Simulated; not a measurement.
# GaS: projected density of states

GaS in the hexagonal space group P6₃/mmc, a = 3.585 Å and c = 15.500 Å. A PBEsol calculation by the program (a plane-wave cutoff of 420 eV and 12 × 12 × 2 k-points); the density of states was taken on 12 × 12 × 4 k-points. The curves are smoothed (Gaussian, σ = 0.1 eV). Zero is the top of the valence band.

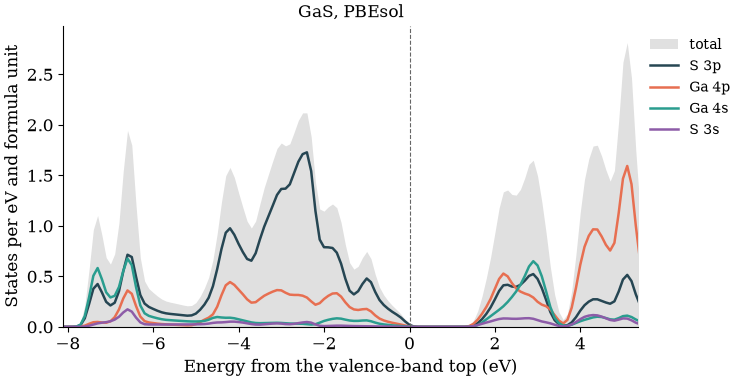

## Questions

1. Where in the plot is the highest peak of filled states, and what makes it?
2. What are the lowest empty states made of?
3. How wide is the gap?
4. Which shell makes up most of the top of the valence band?

## Answers

1. Near −2.4 eV; mostly S 3p (81 %) with Ga 4p (14 %).
2. A mix of Ga 4p (31 %), S 3p (30 %) and Ga 4s (25 %), counted over 1.5 eV from the edge.
3. About 1.5 eV.
4. Mostly S 3p (68 %) with Ga 4p (21 %), counted over the uppermost 1 eV.

PBEsol as a rule gives too small a gap.

The run (SCF and DOS, PBEsol, GaS, 8 atoms, k-mesh 12×12×2, cutoff 420 eV, dense mesh 12×12×4) took 21 s on 4 threads of Intel Xeon at 2.50GHz (Skylake/Cascade Lake), shared host.
